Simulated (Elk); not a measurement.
# A spectrum of AlN on a coarse and a fine mesh

AlN in the cubic space group F4̄3m, a = 4.368 Å. Two runs with PBEsol in Elk differ in the mesh of k-points alone. The plot shows ε₂, with Lorentzian lines of 0.20 eV full width.

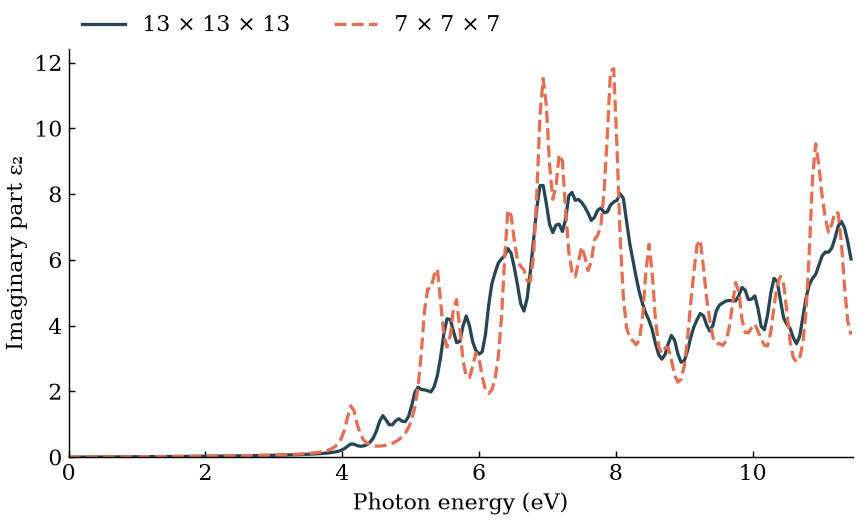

The two curves differ by up to 35 % of the tallest peak. The coarse mesh has peaks at 4.1, 5.4, 7.9 and 8.5 eV where the fine one gives less than two thirds of the height. With few points each transition shows as a line of its own, so such peaks belong largely to the sampling, not to the crystal. The finer curve still shows ripples too, so it isn't settled either. The dielectric constant ε∞ is less sensitive: 4.82 on the coarse mesh and 4.77 on the fine one.

AlN normally takes another structure (P6₃mc).

Values given without a source come from calculations.

Wall times in the study that this comes from, which may hold more runs than are used here (Elk, PBEsol, LAPW, AlN, 2 atoms), all on 4 threads of Arm Neoverse V1, shared host:

| run | k-mesh | wall time |
| --- | --- | --- |
| SCF | 13×13×13 | 24 s |
| independent-particle spectrum | 13×13×13 | 1.6 s |
| SCF | 7×7×7 | 4.4 s |
| independent-particle spectrum | 7×7×7 | 0.37 s |

Each time is that of one step. Some steps read the files of earlier runs, which need not all be listed here.
